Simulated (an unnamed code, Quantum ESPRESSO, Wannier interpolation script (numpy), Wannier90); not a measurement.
# FeNi3: intrinsic Hall effects, part 2 of 3

How large a transverse current does the Berry curvature of FeNi3 drive, and how does it follow the filling?

Quantum ESPRESSO and Wannier90; PBE, plane waves, spinors with spin–orbit coupling; Wannier interpolation.

So far. Step 2 (The state with spin–orbit coupling): The run ends ferromagnetic, in the typed pattern.

## 7. Check of the interpolation

Level of this step: PBE plane-wave DFT on spinors with spin-orbit coupling, PseudoDojo norm-conserving fully relativistic potentials; Wannier interpolation (Wannier90).

Before any sum the model is held against the path.

w.win

```
(the same file with)
geninterp = true
```

Launch:

```
OMP_NUM_THREADS=1 postw90.x w > geninterp.out
```

What it wrote:

```text
[excerpt: banners, tables of k-points and intermediate centres left out]
                                    SYSTEM
                                    ------
                              Lattice Vectors (Ang)
                    a_1     3.545000   0.000000   0.000000
                    a_2     0.000000   3.545000   0.000000
                    a_3     0.000000   0.000000   3.545000
                   Unit Cell Volume:      44.55010  (Ang^3)
                        Reciprocal-Space Vectors (Ang^-1)
                    b_1     1.772408   0.000000   0.000000
                    b_2     0.000000   1.772408   0.000000
                    b_3     0.000000   0.000000   1.772408
 *----------------------------------------------------------------------------*
 |   Site       Fractional Coordinate          Cartesian Coordinate (Ang)     |
 +----------------------------------------------------------------------------+
 | fe   1   0.00000   0.00000   0.00000   |    0.00000   0.00000   0.00000    |
 | ni   1   0.00000   0.50000   0.50000   |    0.00000   1.77250   1.77250    |
 | ni   2   0.50000   0.00000   0.50000   |    1.77250   0.00000   1.77250    |
 | ni   3   0.50000   0.50000   0.00000   |    1.77250   1.77250   0.00000    |
 *----------------------------------------------------------------------------*
 *-------------------------------- POSTW90 -----------------------------------*
 |  Number of Wannier Functions               :                72             |
 |  Number of electrons per state             :                 1             |
 |  Scissor shift applied to conduction bands :             0.000             |
 |  Number of valence bands                   :       not defined             |
 |  Fermi energy (eV)                         :             0.000             |
[... cut ...]
 |  Global interpolation k-points defined     :                 F             |
 *----------------------------------------------------------------------------*
 *----------------------------------------------------------------------------*
 *------------------------Generic Band Interpolation--------------------------*
 |  Compute Properties at given k-points      :                 T             |
 |  Calculate band gradients                  :                 F             |
 |  Write data into a single file             :                 T             |
 *----------------------------------------------------------------------------*
 *---------------------------------- K-MESH ----------------------------------*
 +----------------------------------------------------------------------------+
 |                    Distance to Nearest-Neighbour Shells                    |
 |                    ------------------------------------                    |
 |          Shell             Distance (Ang^-1)          Multiplicity         |
 |          -----             -----------------          ------------         |
 +----------------------------------------------------------------------------+
 | The b-vectors are chosen automatically                                     |
 | The following shells are used:                       1                     |
 +----------------------------------------------------------------------------+
 |                        Shell   # Nearest-Neighbours                        |
 |                        -----   --------------------                        |
 |                          1               6                                 |
 +----------------------------------------------------------------------------+
 | Completeness relation is fully satisfied [Eq. (B1), PRB 56, 12847 (1997)]  |
 +----------------------------------------------------------------------------+
 |                  b_k Vectors (Ang^-1) and Weights (Ang^2)                  |
 |                  ----------------------------------------                  |
 |            No.         b_k(x)      b_k(y)      b_k(z)        w_b           |
 |            ---        --------------------------------     --------        |
 +----------------------------------------------------------------------------+
 |                           b_k Directions (Ang^-1)                          |
 |                           -----------------------                          |
 |            No.           x           y           z                         |
 |            ---        --------------------------------                     |
 +----------------------------------------------------------------------------+
 Reading restart information from file w.chk :
 written on   at 19:49:00 ... done
 *---------------------------------------------------------------------------*
 |                      Generic Band Interpolation routines                  |
 *---------------------------------------------------------------------------*
 |                                All done.                                  |
 *---------------------------------------------------------------------------*
 *===========================================================================*
 *===========================================================================*
 All done: postw90 exiting
```

Hardware: 1 MPI rank of Arm Neoverse N1, shared host.

Wannier model against the run's bands. Electronic bands along the path, in eV, zero at the Fermi level; # counts the bands kept:

```
point    #35    #36    #37    #38    #39    #40   #41   #42
    Γ   0.28   0.31   0.34   1.09   1.09   1.33  1.35  1.37
    X  -0.83  -0.82  -0.71  -0.37  -0.08  -0.04  0.31  0.61
    M  -1.17  -0.79  -0.64   0.24   0.24   0.50  0.67  0.67
    Γ   0.28   0.31   0.34   1.09   1.09   1.33  1.35  1.37
    R  -0.60  -0.60  -0.59  -0.59  -0.59  -0.45  0.08  0.10
    X  -0.83  -0.82  -0.71  -0.37  -0.08  -0.04  0.31  0.61
```

The same for DFT:

```
point    #35    #36    #37    #38    #39    #40   #41   #42
    Γ   0.28   0.31   0.34   1.09   1.09   1.33  1.35  1.37
    X  -0.83  -0.82  -0.71  -0.37  -0.08  -0.04  0.31  0.61
    M  -1.17  -0.79  -0.64   0.24   0.24   0.50  0.67  0.67
    Γ   0.28   0.31   0.34   1.09   1.09   1.33  1.35  1.37
    R  -0.60  -0.60  -0.59  -0.59  -0.59  -0.45  0.08  0.10
    X  -0.83  -0.82  -0.71  -0.37  -0.08  -0.04  0.31  0.61
```

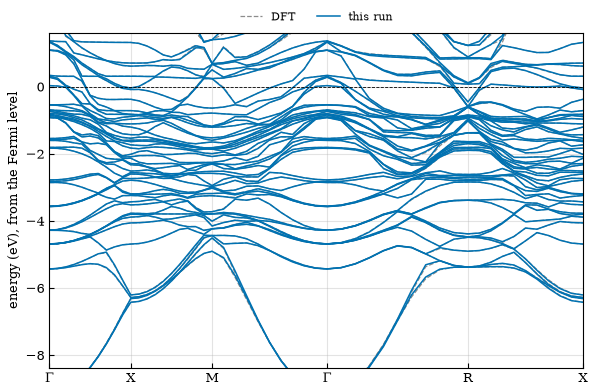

Electronic bands along the path; dashed: DFT.

This step gave:

```yaml
miss_along_the_path_near_the_fermi_energy_r_m_s: 0.0068 eV
miss_along_the_path_near_the_fermi_energy_largest: 0.1042 eV
```

## 8. Hall conductivity by postw90

postw90 sums the same curvature point by point at zero temperature, here on a coarse mesh as a check of size and sign.

w.win

```
(the same file with)
berry = true
berry_task = ahc
berry_kmesh = 16 16 16
fermi_energy_min = 17.6023
fermi_energy_max = 19.6023
fermi_energy_step = 0.1
```

Launch:

```
OMP_NUM_THREADS=1 mpirun -n 8 postw90.x w > ahc.out
```

What it wrote:

```text
[excerpt: banners, tables of k-points and intermediate centres left out]
                                    SYSTEM
                                    ------
                              Lattice Vectors (Ang)
                    a_1     3.545000   0.000000   0.000000
                    a_2     0.000000   3.545000   0.000000
                    a_3     0.000000   0.000000   3.545000
                   Unit Cell Volume:      44.55010  (Ang^3)
                        Reciprocal-Space Vectors (Ang^-1)
                    b_1     1.772408   0.000000   0.000000
                    b_2     0.000000   1.772408   0.000000
                    b_3     0.000000   0.000000   1.772408
 *----------------------------------------------------------------------------*
 |   Site       Fractional Coordinate          Cartesian Coordinate (Ang)     |
 +----------------------------------------------------------------------------+
 | fe   1   0.00000   0.00000   0.00000   |    0.00000   0.00000   0.00000    |
 | ni   1   0.00000   0.50000   0.50000   |    0.00000   1.77250   1.77250    |
 | ni   2   0.50000   0.00000   0.50000   |    1.77250   0.00000   1.77250    |
 | ni   3   0.50000   0.50000   0.00000   |    1.77250   1.77250   0.00000    |
 *----------------------------------------------------------------------------*
 *-------------------------------- POSTW90 -----------------------------------*
 |  Number of Wannier Functions               :                72             |
 |  Number of electrons per state             :                 1             |
 |  Scissor shift applied to conduction bands :             0.000             |
 |  Number of valence bands                   :       not defined             |
 |  Fermi energy     :      21 steps from   17.602 to   19.602 eV             |
[... cut ...]
 ==========   -61.8964   -61.8964    -0.0000
 Fermi energy (ev):   18.6023
  Points triggering refinement:   34( 0.83%)
 AHC (S/cm)       x          y          z
 ==========   938.7899   938.7899     0.0000
 Fermi energy (ev):   18.7023
  Points triggering refinement:    8( 0.20%)
 AHC (S/cm)       x          y          z
 ==========   -79.6151   -79.6151    -0.0000
 Fermi energy (ev):   18.8023
  Points triggering refinement:   20( 0.49%)
 AHC (S/cm)       x          y          z
 ==========  4979.3870  4979.3870     0.0000
 Fermi energy (ev):   18.9023
  Points triggering refinement:   36( 0.88%)
 AHC (S/cm)       x          y          z
 ==========  -188.3249  -188.3249    -0.0000
 Fermi energy (ev):   19.0023
  Points triggering refinement:   40( 0.98%)
 AHC (S/cm)       x          y          z
 ========== -1739.9411 -1739.9411     0.0000
 Fermi energy (ev):   19.1023
  Points triggering refinement:   52( 1.27%)
 AHC (S/cm)       x          y          z
 ========== -1968.8489 -1968.8489    -0.0000
 Fermi energy (ev):   19.2023
  Points triggering refinement:   74( 1.81%)
 AHC (S/cm)       x          y          z
 ========== -4094.9158 -4094.9159     0.0001
 Fermi energy (ev):   19.3023
  Points triggering refinement:   64( 1.56%)
 AHC (S/cm)       x          y          z
 ==========   273.7448   273.7448    -0.0000
 Fermi energy (ev):   19.4023
  Points triggering refinement:   84( 2.05%)
 AHC (S/cm)       x          y          z
 ==========   816.9494   816.9494     0.0000
 Fermi energy (ev):   19.5023
  Points triggering refinement:   56( 1.37%)
 AHC (S/cm)       x          y          z
 ==========  1702.1152  1702.1152     0.0000
 Fermi energy (ev):   19.6023
  Points triggering refinement:   22( 0.54%)
 AHC (S/cm)       x          y          z
 ==========  -683.8749  -683.8749    -0.0000
 *===========================================================================*
 *===========================================================================*
 All done: postw90 exiting
```

T = 0 K, mesh [16, 16, 16]. Table of anomalous Hall conductivity, yz = zx by shift of the Fermi energy, zero at the Fermi energy typed for the model:

```
shift of the Fermi energy (eV)  anomalous Hall conductivity, yz = zx (S/cm)
                        -1.000                                        -1821
                        -0.900                                        -1260
                        -0.800                                         -709
                        -0.700                                         3249
                        -0.600                                        -2779
                        -0.500                                          220
                        -0.400                                         -116
                        -0.300                                        -2696
                        -0.200                                        -53.9
                        -0.100                                        -61.9
                         0.000                                          939
                         0.100                                        -79.6
                         0.200                                         4979
                         0.300                                         -188
                         0.400                                        -1740
                         0.500                                        -1969
                         0.600                                        -4095
                         0.700                                          274
                         0.800                                          817
                         0.900                                         1702
                         1.000                                         -684
```

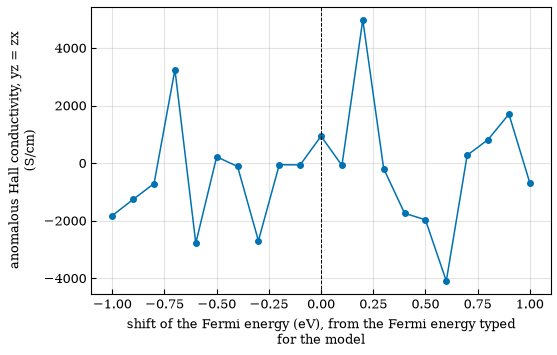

Anomalous Hall conductivity, yz = zx, plotted against shift of the Fermi energy.

The scan is centred on the Fermi energy typed for the model. At zero temperature and on this coarse mesh it is a rough check: at zero shift it gives (939, 939, 0) S/cm, and the dense sum at 300 K, made further on, gives (104, 104, 0). The two lie far apart, so the check confirms nothing.

[end of part 2 of 3]

[Logs and program files are shortened in this print: banners, set-up blocks, solver, clock and traceback lines can be left out without a mark of their own.]

[Logs are printed without paths, hosts, clocks, repeated set-up lines and the standing remarks that a program may print on its own settings, such as how far it seeks lower states.]

[Hosts, paths, dates, database ids (printed as entryN), source tags and the programs' standing remarks are cut or masked in the printed files.]

[Where a cell is said to come from a database of computed structures, the database is the Materials Project.]

[Lattice constants of own cells that a recipe calls measured were typed without a cited source.]

[This study's Quantum ESPRESSO runs used version 7.5.]
